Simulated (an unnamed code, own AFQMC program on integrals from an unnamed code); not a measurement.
# AlHO (singlet): AFQMC on the coupled-cluster ladder at distance Al1–O2 = 2.572 Å, cc-pVDZ

How near does AFQMC come to the top of the ladder for AlHO (singlet)?

Computed with the unnamed code, Gaussian basis, and an in-house AFQMC program on its integrals; all values are calculated. Level: cc-pVDZ, frozen cores.

Plan: PBE (unrestricted); r2SCAN (unrestricted); PBE0 (unrestricted); B3LYP (unrestricted); wB97M-V (unrestricted); B2PLYP (unrestricted); CCSD(T) on RHF; CCSDT(Q) on RHF; Phaseless AFQMC, CISD trial on RHF; Phaseless AFQMC, CID trial on RHF; UHF; CCSD(T) on UHF; CCSDT(Q) on UHF; Phaseless AFQMC, CISD trial on UHF; Phaseless AFQMC, CID trial on UHF.

6 further runs of the same task are left out: 1 for a known fault of the program, 5 that didn't finish.

**1. The system**

The geometry derives from a PBE0/def2-TZVP stationary point (not a proven minimum). One bond is set to the value named and the two fragments are kept rigid.

3 atoms, charge 0, spin multiplicity 1.

Atoms are counted from 1 here; the program's logs count them from 0.

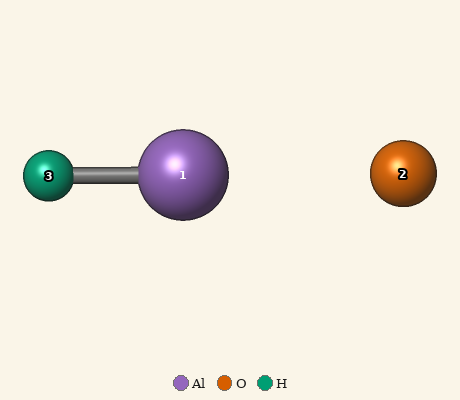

The structure; aluminium purple, oxygen orange, hydrogen teal; atoms are numbered from 1 in the order of the file.

**2. PBE (unrestricted)**

The input, in.yaml:

```yaml
crystal:
  periodic: [false, false, false]
  atoms:
    - {symbol: Al, position_ang: [0.000000, 0.000000, 0.334555]}
    - {symbol: O, position_ang: [0.000000, 0.000000, -2.237445]}
    - {symbol: H, position_ang: [0.000000, 0.000000, 1.902890]}
basis:
  gaussian: {orbitals: cc-pVDZ}
magnetization: {spin_polarized: true, initial_magnetization: 0}
hamiltonian: {xc: {name: PBE}}
output: {orbitals: {seedname: orbitals}}
```

Started as:

```
dft run in.yaml --threads 1 --pin off --events-out ev --progress --plain --max-ram 1382MiB
```

What it wrote:

```text
Functional definition: PBE
  name "PBE"
  cite "Perdew, Burke & Ernzerhof, Phys. Rev. Lett. 77, 3865 (1996) doi:10.1103/PhysRevLett.77.3865"
  parent pbe
  parameter kappa = 0.804
  parameter beta = 0.06672455060314922
  exchange = pbe_x(kappa = kappa, mu = beta*pi^2/3)
  correlation = pbe_c(beta = beta)
446 factors; their error is unknown
mean field evaluation 1: about -8627.8034 eV, gradient 5.9e1 eV
mean field evaluation 2: about -8321.5188 eV, gradient 1.6e2 eV
mean field evaluation 4: about -8629.5981 eV, gradient 5.2e1 eV
mean field evaluation 8: about -8642.9245 eV, gradient 3.6e1 eV
mean field evaluation 16: about -8648.9813 eV, gradient 2.1e-5 eV
mean field evaluation 32: about -8649.1578 eV, gradient 4.6e-2 eV
mean field evaluation 64: about -8643.3463 eV, gradient 2.7e1 eV
mean field evaluation 96: about -8648.8663 eV, gradient 6.7e-1 eV
mean field evaluation 128: about -8644.7969 eV, gradient 2.4e0 eV
mean field evaluation 160: about -8646.9555 eV, gradient 6.0e0 eV
mean field -8649.15786335 eV, -317.8506888684 hartree, gradient 1.6e-5 eV, S^2 0.619952; 21 other end points of the search recorded, 0 dependent functions left out
reference -8649.15789591 eV, -317.8506900648 hartree; 11, 11 occupied and 26, 26 virtual orbitals, 446 factors
Total energy: -8649.15789591 eV, -317.8506900648 hartree
```

Run time: 3.8 s. Hardware: 1 thread of Intel Xeon 6975P-C (Granite Rapids), shared host.

From the report: ⟨S²⟩ of the determinant 0.620 (pure singlet: 0.00). The determinant is far from a pure spin state, so its energy mixes those of several spin states (harmless only where they are near-degenerate, as at dissociation).

**3. r2SCAN (unrestricted)**

Changes to in.yaml since step 2:

```diff
@@ -9,3 +9,2 @@
 magnetization: {spin_polarized: true, initial_magnetization: 0}
-hamiltonian: {xc: {name: PBE}}
-output: {orbitals: {seedname: orbitals}}
+hamiltonian: {xc: {name: r2SCAN}}
```

The command is unchanged.

What it wrote, cut to the lines that bear on the results:

```text
Functional definition: r2SCAN
  name "r2SCAN"
  cite "Furness, Kaplan, Ning, Perdew & Sun, J. Phys. Chem. Lett. 11, 8208 (2020) doi:10.1021/acs.jpclett.0c02405"
  cite "Furness, Kaplan, Ning, Perdew & Sun, J. Phys. Chem. Lett. 11, 9248 (2020) doi:10.1021/acs.jpclett.0c03077"
  parent r2scan
[...]
446 factors; their error is unknown
[...]
mean field -8653.03781320 eV, -317.9932743955 hartree, gradient 3.8e-6 eV, S^2 0.831498; 21 other end points of the search recorded, 0 dependent functions left out
reference -8653.03782703 eV, -317.9932749037 hartree; 11, 11 occupied and 26, 26 virtual orbitals, 446 factors
Total energy: -8653.03782703 eV, -317.9932749037 hartree
```

Run time: 15 s. Hardware: 1 thread of Intel Xeon 6975P-C (Granite Rapids), shared host.

From the report: ⟨S²⟩ of the determinant 0.831 (pure singlet: 0.00). The determinant is far from a pure spin state, so its energy mixes those of several spin states (harmless only where they are near-degenerate, as at dissociation).

**4. PBE0 (unrestricted)**

Changes to in.yaml since step 3:

```diff
@@ -9,2 +9,3 @@
 magnetization: {spin_polarized: true, initial_magnetization: 0}
-hamiltonian: {xc: {name: r2SCAN}}
+hamiltonian: {xc: {name: PBE0}}
+output: {orbitals: {seedname: orbitals}}
```

Launched as before.

What it wrote, cut to the lines that bear on the results:

```text
Functional definition: PBE0
  name "PBE0"
  cite "Adamo & Barone, J. Chem. Phys. 110, 6158 (1999) doi:10.1063/1.478522"
  cite "Perdew, Burke & Ernzerhof, Phys. Rev. Lett. 77, 3865 (1996) doi:10.1103/PhysRevLett.77.3865"
  parent pbe
[...]
351 factors; integrals over basis functions are off by at most 1.1e-3 eV
[...]
mean field -8649.37050332 eV, -317.8585032431 hartree, gradient 4.7e-6 eV, S^2 0.865523; 9 other end points of the search recorded, 0 dependent functions left out
reference -8649.37052923 eV, -317.8585041953 hartree; 11, 11 occupied and 26, 26 virtual orbitals, 351 factors
Total energy: -8649.37052923 eV, -317.8585041953 hartree
```

It took 4.2 s on 1 thread of Intel Xeon 6975P-C (Granite Rapids), shared host.

From the report: ⟨S²⟩ of the determinant 0.866 (pure singlet: 0.00). The determinant is far from a pure spin state, so its energy mixes those of several spin states (harmless only where they are near-degenerate, as at dissociation).

**5. B3LYP (unrestricted)**

Changes to in.yaml since step 4:

```diff
@@ -9,3 +9,2 @@
 magnetization: {spin_polarized: true, initial_magnetization: 0}
-hamiltonian: {xc: {name: PBE0}}
-output: {orbitals: {seedname: orbitals}}
+hamiltonian: {xc: {name: B3LYP}}
```

Same command.

What it wrote, cut to the lines that bear on the results:

```text
Functional definition: B3LYP
  name "B3LYP"
  cite "Stephens, Devlin, Chabalowski & Frisch, J. Phys. Chem. 98, 11623 (1994) doi:10.1021/j100096a001"
  cite "Becke, Phys. Rev. A 38, 3098 (1988) doi:10.1103/PhysRevA.38.3098"
  cite "Lee, Yang & Parr, Phys. Rev. B 37, 785 (1988) doi:10.1103/PhysRevB.37.785"
  cite "Vosko, Wilk & Nusair, Can. J. Phys. 58, 1200 (1980) doi:10.1139/p80-159"
[...]
351 factors; integrals over basis functions are off by at most 1.1e-3 eV
[...]
mean field -8655.45618418 eV, -318.0821478897 hartree, gradient 8.4e-6 eV, S^2 0.799975; 10 other end points of the search recorded, 0 dependent functions left out
reference -8655.45638239 eV, -318.0821551737 hartree; 11, 11 occupied and 26, 26 virtual orbitals, 351 factors
Total energy: -8655.45638239 eV, -318.0821551737 hartree
```

It took 2.8 s on 1 thread of Intel Xeon 6975P-C (Granite Rapids), shared host.

From the report: ⟨S²⟩ of the determinant 0.800 (pure singlet: 0.00). The determinant is far from a pure spin state, so its energy mixes those of several spin states (harmless only where they are near-degenerate, as at dissociation).

**6. wB97M-V (unrestricted)**

Changes to in.yaml since step 5:

```diff
@@ -9,2 +9,3 @@
 magnetization: {spin_polarized: true, initial_magnetization: 0}
-hamiltonian: {xc: {name: B3LYP}}
+hamiltonian: {xc: {name: wB97M-V}}
+output: {orbitals: {seedname: orbitals}}
```

The command is unchanged.

What it wrote, cut to the lines that bear on the results:

```text
Functional definition: wB97M-V
  name "wB97M-V"
  cite "Mardirossian & Head-Gordon, J. Chem. Phys. 144, 214110 (2016) doi:10.1063/1.4952647"
  cite "Becke, J. Chem. Phys. 107, 8554 (1997) doi:10.1063/1.475007"
  cite "Vydrov & Van Voorhis, J. Chem. Phys. 133, 244103 (2010) doi:10.1063/1.3521275"
  # Of w^i u^j: cxij and so on, Table III.
[...]
  gx(w, u) = 1 - cx + cx01*u + cx10*w
  gss(w, u) = css00 + css04*u^4 + css10*w + css20*w^2 + css43*w^4*u^3
  gos(w, u) = cos00 + cos10*w + (cos20 + cos21*u)*w^2 + (cos60 + cos61*u)*w^6
[...]
      + integral(e_c_pw_mod_opposite_spin*gos(b97_w_opposite, b97_u_opposite)) + vv10(b, c)
351 factors; integrals over basis functions are off by at most 1.1e-3 eV
111 factors; integrals over basis functions are off by at most 3.7e-5 eV
[...]
mean field -8653.44455724 eV, -318.0082219632 hartree, gradient 8.6e-6 eV, S^2 0.885032; 13 other end points of the search recorded, 0 dependent functions left out
reference -8653.44459587 eV, -318.0082233830 hartree; 11, 11 occupied and 26, 26 virtual orbitals, 351 factors
Total energy: -8653.44459587 eV, -318.0082233830 hartree
```

It took 19 s on 1 thread of Intel Xeon 6975P-C (Granite Rapids), shared host.

From the report: ⟨S²⟩ of the determinant 0.885 (pure singlet: 0.00). The determinant is far from a pure spin state, so its energy mixes those of several spin states (harmless only where they are near-degenerate, as at dissociation).

**7. B2PLYP (unrestricted)**

Changes to in.yaml since step 6:

```diff
@@ -9,3 +9,3 @@
 magnetization: {spin_polarized: true, initial_magnetization: 0}
-hamiltonian: {xc: {name: wB97M-V}}
-output: {orbitals: {seedname: orbitals}}
+hamiltonian: {xc: {name: B2PLYP}}
+correlation: {electrons: outside_noble_gas}
```

Launched as before.

What it wrote, cut to the lines that bear on the results:

```text
Functional definition: B2PLYP
  name "B2PLYP"
  cite "Grimme, J. Chem. Phys. 124, 034108 (2006) doi:10.1063/1.2148954"
  cite "Becke, Phys. Rev. A 38, 3098 (1988) doi:10.1103/PhysRevA.38.3098"
  cite "Lee, Yang & Parr, Phys. Rev. B 37, 785 (1988) doi:10.1103/PhysRevB.37.785"
[...]
351 factors; integrals over basis functions are off by at most 1.1e-3 eV
[...]
mean field -8647.88636552 eV, -317.8039621851 hartree, gradient 1.8e-6 eV, S^2 0.998298; 11 other end points of the search recorded, 0 dependent functions left out
6 core orbitals not correlated: weight in the atoms' cores, before any rotation towards them, 1.000 or more for the frozen orbitals, at most 0.000 for the correlated occupied ones
reference -8647.88649194 eV, -317.8039668308 hartree; 5, 5 occupied and 26, 26 virtual orbitals, 351 factors
second order -6.35032357 eV of doubles, -0.00000000 eV of singles
Total energy: -8649.60107930 eV, -317.8669767542 hartree
```

It took 5.5 s on 1 thread of Intel Xeon 6975P-C (Granite Rapids), shared host.

From the report: ⟨S²⟩ of the determinant 0.998 (pure singlet: 0.00). The determinant is far from a pure spin state, so its energy mixes those of several spin states (harmless only where they are near-degenerate, as at dissociation).

**8. CCSD(T) on RHF**

Changes to in.yaml since step 7:

```diff
@@ -8,4 +8,3 @@
   gaussian: {orbitals: cc-pVDZ}
-magnetization: {spin_polarized: true, initial_magnetization: 0}
-hamiltonian: {xc: {name: B2PLYP}}
-correlation: {electrons: outside_noble_gas}
+magnetization: {spin_polarized: false}
+correlation: {method: ccsd_t, electrons: outside_noble_gas, hamiltonian_folder: ham}
```

The command is unchanged.

What it wrote, cut to the lines that bear on the results:

```text
Functional definition: HF
  name "HF"
  cite "Fock, Z. Phys. 61, 126 (1930) doi:10.1007/BF01340294"
  parent pbe
[...]
351 factors; integrals over basis functions are off by at most 1.1e-3 eV
[...]
mean field -8630.16826802 eV, -317.1528341117 hartree, gradient 1.5e-6 eV, S^2 0.000000; 10 other end points of the search recorded, 0 dependent functions left out; unrestricted orbitals would lower it
determinant -8630.16826802 eV, -317.1528341117 hartree, with singles and doubles -8637.25431406 eV, -317.4132415006 hartree
determinant -8628.14608900 eV, -317.0785204033 hartree, with singles and doubles -8634.39126503 eV, -317.3080263893 hartree
determinant -8623.10006959 eV, -316.8930826104 hartree, with singles and doubles -8629.13263675 eV, -317.1147753645 hartree
[...]
unrestricted determinant -8631.74761883 eV, -317.2108741832 hartree, S^2 1.7981
6 core orbitals not correlated: weight in the atoms' cores, before any rotation towards them, 1.000 or more for the frozen orbitals, at most 0.000 for the correlated occupied ones
reference -8630.16826802 eV, -317.1528341117 hartree; 5, 5 occupied and 26, 26 virtual orbitals, 351 factors
second order -5.66705418 eV of doubles, -0.00000000 eV of singles
cycle   1  -7.09945463 eV  change   -1.3e-2 eV  update   2.5e-2
[...]
cycle  15  -7.29495087 eV  change    7.2e-6 eV  update   2.5e-6
perturbative correction -0.60766884 eV, -0.0223314180 hartree
Total energy: -8638.07088774 eV, -317.4432500297 hartree
```

Run time: 2.7 s. Hardware: 1 thread of Intel Xeon 6975P-C (Granite Rapids), shared host.

From the report: correlation -7.9026 eV; T1 0.134; largest double amplitude 0.20.

This run also writes the integrals to the folder ham.

**9. CCSDT(Q) on RHF**

Changes to in.yaml since step 8:

```diff
@@ -9,2 +9,2 @@
 magnetization: {spin_polarized: false}
-correlation: {method: ccsd_t, electrons: outside_noble_gas, hamiltonian_folder: ham}
+correlation: {method: ccsdt_q, electrons: outside_noble_gas}
```

Same command.

What it wrote, cut to the lines that bear on the results:

```text
Functional definition: HF
  name "HF"
  cite "Fock, Z. Phys. 61, 126 (1930) doi:10.1007/BF01340294"
  parent pbe
[...]
627 factors; integrals over basis functions are off by at most 1.3e-7 eV
[...]
mean field -8630.16833158 eV, -317.1528364474 hartree, gradient 1.8e-6 eV, S^2 0.000000; 10 other end points of the search recorded, 0 dependent functions left out; unrestricted orbitals would lower it
determinant -8630.16833158 eV, -317.1528364474 hartree, with singles and doubles -8637.25442685 eV, -317.4132456452 hartree
determinant -8628.14613998 eV, -317.0785222766 hartree, with singles and doubles -8634.39133581 eV, -317.3080289904 hartree
determinant -8623.10018024 eV, -316.8930866764 hartree, with singles and doubles -8629.13279625 eV, -317.1147812259 hartree
[...]
unrestricted determinant -8631.74770853 eV, -317.2108774797 hartree, S^2 1.7981
6 core orbitals not correlated: weight in the atoms' cores, before any rotation towards them, 1.000 or more for the frozen orbitals, at most 0.000 for the correlated occupied ones
reference -8630.16833158 eV, -317.1528364474 hartree; 5, 5 occupied and 26, 26 virtual orbitals, 627 factors
second order -5.66710671 eV of doubles, -0.00000000 eV of singles
cycle   1  -6.12902088 eV  change   -4.6e-1 eV  update   1.6e-1
[...]
cycle  30  -7.92327934 eV  change   -5.5e-7 eV  update   4.3e-7
perturbative correction -0.47455939 eV, -0.0174397359 hartree
WARN: the results are in doubt because among natural orbitals full CI differs from the method by +0.332 eV
Total energy: -8638.56617031 eV, -317.4614513283 hartree
In doubt: among natural orbitals full CI differs from the method by +0.332 eV
```

Run time: 6 s. Hardware: 1 thread of Intel Xeon 6975P-C (Granite Rapids), shared host.

From the report: correlation -8.3978 eV; T1 0.172; largest double amplitude 0.28. The program marks this result as in doubt; its last lines say why.

**10. Phaseless AFQMC, CISD trial on RHF**

It reads the integrals that the CCSD(T) run on this determinant wrote.

Started as:

```
afqmc ham --method phaseless --trial cisd --walkers 60 --populations 1 --least-time 40 --time-step 0.005 --steps-per-block 50 --equilibration-blocks 40 --max-blocks 300 --target-error 0.00076 --factor-cut 1e-05 --seed 8783 --release-times 0.24,0.51,0.99,1.62,2.4 --release-step 0.03 --release-every 4 --taylor-order 6
```

What it wrote:

```text
orbitals 31  electrons 5 5  factors 205 of 351
reference energy -317.15283411 Eh
CCSD correlation -0.26808448 Eh in 18 cycles, weight of the determinant in the CISD state 0.5437
energy of the start -317.420919 Eh
 block  time / (1/Eh)  mean weight  energy / Eh
     1     0.250  1.0001  -317.419125
     2     0.500  0.9994  -317.419496
     3     0.750  1.0009  -317.424404
     4     1.000  0.9994  -317.430795
     5     1.250  0.9971  -317.451251
     6     1.500  0.9988  -317.434669
     7     1.750  0.9991  -317.436064
     8     2.000  0.9989  -317.430254
     9     2.250  1.0026  -317.427866
    10     2.500  0.9974  -317.441146
    17     4.250  1.0028  -317.438901
    25     6.250  1.0044  -317.436494
    33     8.250  0.9994  -317.424018
    41    10.250  0.9954  -317.433144
    49    12.250  0.9993  -317.419236
    57    14.250  1.0025  -317.425594
    65    16.250  0.9976  -317.450935
    73    18.250  0.9996  -317.441375
    81    20.250  0.9993  -317.425245
    89    22.250  1.0036  -317.457988
    97    24.250  1.0002  -317.457342
   105    26.250  1.0007  -317.435893
   113    28.250  0.9948  -317.405113
   121    30.250  0.9994  -317.415735
   129    32.250  1.0006  -317.422078
   137    34.250  0.9985  -317.465163
   145    36.250  0.9993  -317.462812
   153    38.250  0.9948  -317.445830
   161    40.250  0.9987  -317.434621
   169    42.250  1.0014  -317.422557
   177    44.250  0.9981  -317.462281
   185    46.250  1.0030  -317.441169
   193    48.250  0.9996  -317.398060
   201    50.250  0.9995  -317.402486
   209    52.250  1.0006  -317.421197
   217    54.250  1.0004  -317.420641
   225    56.250  1.0015  -317.430094
   233    58.250  1.0035  -317.431870
   241    60.250  1.0006  -317.436479
   249    62.250  0.9994  -317.429838
   257    64.250  1.0022  -317.395886
   265    66.250  0.9977  -317.460210
   273    68.250  0.9985  -317.449218
   281    70.250  0.9995  -317.478084
   289    72.250  0.9999  -317.438599
   297    74.250  1.0015  -317.422868
   305    76.250  1.0034  -317.443801
   313    78.250  0.9997  -317.441428
   321    80.250  1.0002  -317.426113
   329    82.250  1.0025  -317.423640
   337    84.250  1.0014  -317.425918
blocks merged  error / Eh  count
     1  0.001077  300
     2  0.001283  150
     4  0.001465  75
     8  0.001691  37
    16  0.002075  18
    32  0.002038  9
released: time / (1/Eh)  energy / Eh  error  mean overlap
  0.24  -317.438941  0.002314  0.9928
  0.51  -317.440626  0.002146  0.9798
  0.99  -317.439131  0.003479  0.9903
  1.62  -317.436626  0.003748  1.0125
  2.40  -317.443539  0.006561  1.0004
energy -317.436231 +/- 0.002075 Eh
```

Energy -8637.8799 ± 0.0565 eV. Caveats: constraint bias not in the error; error above the target.

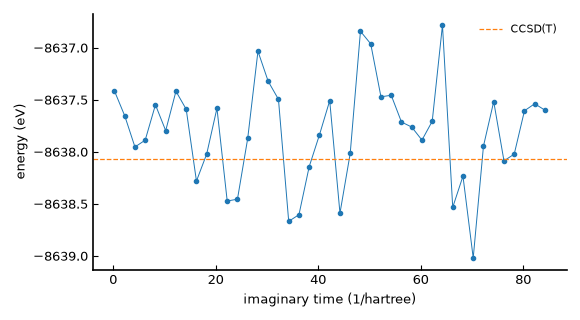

Block energies along the walk.

**11. Phaseless AFQMC, CID trial on RHF (settings varied)**

It reads the integrals that the CCSD(T) run on this determinant wrote.

Started as:

```
afqmc ham --method phaseless --trial cid --walkers 20 --populations 1 --least-time 40 --time-step 0.005 --steps-per-block 5 --equilibration-blocks 400 --max-blocks 1600 --target-error 0.00152 --factor-cut 1e-05 --seed 4411 --taylor-order 6
```

What it wrote:

```text
orbitals 31  electrons 5 5  factors 205 of 351
reference energy -317.15283411 Eh
CCSD correlation -0.26808448 Eh in 18 cycles, weight of the determinant in the CISD state 0.5437
energy of the start -317.417984 Eh
 block  time / (1/Eh)  mean weight  energy / Eh
     1     0.025  0.9905  -317.413137
     2     0.050  1.0059  -317.413220
     3     0.075  1.0022  -317.415249
     4     0.100  0.9953  -317.414433
     5     0.125  1.0003  -317.410562
     6     0.150  0.9974  -317.407866
     7     0.175  1.0031  -317.405208
     8     0.200  0.9978  -317.409359
     9     0.225  1.0029  -317.405654
    10     0.250  0.9967  -317.403374
    51     1.275  1.0001  -317.390528
   101     2.525  1.0014  -317.394744
   151     3.775  0.9980  -317.403720
   201     5.025  1.0007  -317.392273
   251     6.275  1.0028  -317.414456
   301     7.525  0.9987  -317.383486
   351     8.775  1.0049  -317.416057
   401    10.025  0.9976  -317.439661
   451    11.275  0.9995  -317.475098
   501    12.525  1.0004  -317.404761
   551    13.775  1.0049  -317.485305
   601    15.025  1.0059  -317.398988
   651    16.275  0.9998  -317.434824
   701    17.525  0.9976  -317.410183
   751    18.775  0.9970  -317.384456
   801    20.025  1.0011  -317.388099
   851    21.275  0.9590  -317.510698
   901    22.525  1.0003  -317.438129
   951    23.775  0.9992  -317.455987
  1001    25.025  1.0022  -317.407903
  1051    26.275  0.9990  -317.342317
  1101    27.525  1.0038  -317.514596
  1151    28.775  1.0033  -317.404396
  1201    30.025  0.9949  -317.426277
  1251    31.275  0.9985  -317.462800
  1301    32.525  0.9960  -317.473502
  1351    33.775  1.0037  -317.500184
  1401    35.025  0.9991  -317.399973
  1451    36.275  0.9949  -317.430825
  1501    37.525  1.0075  -317.400002
  1551    38.775  1.0030  -317.500190
  1601    40.025  1.0006  -317.677819
  1651    41.275  0.9991  -317.457544
  1701    42.525  1.0077  -317.491752
  1751    43.775  1.0019  -317.391092
  1801    45.025  0.9989  -317.440081
  1851    46.275  1.0017  -317.361843
  1901    47.525  1.0014  -317.388903
  1951    48.775  0.9996  -317.576278
blocks merged  error / Eh  count
     1  0.001367  1600
     2  0.001840  800
     4  0.002499  400
     8  0.003332  200
    16  0.004224  100
    32  0.005006  50
    64  0.006106  25
   128  0.006550  12
energy -317.434156 +/- 0.006106 Eh
```

Energy -8637.8234 ± 0.1662 eV. The run doesn't count as converged. Caveats: constraint bias not in the error; error above the target.

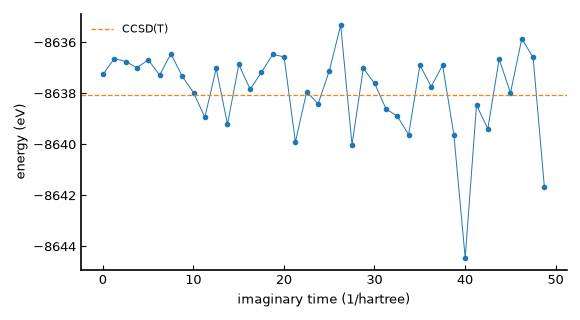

Block energies along the walk.

(Continued in part 2 of 2.)
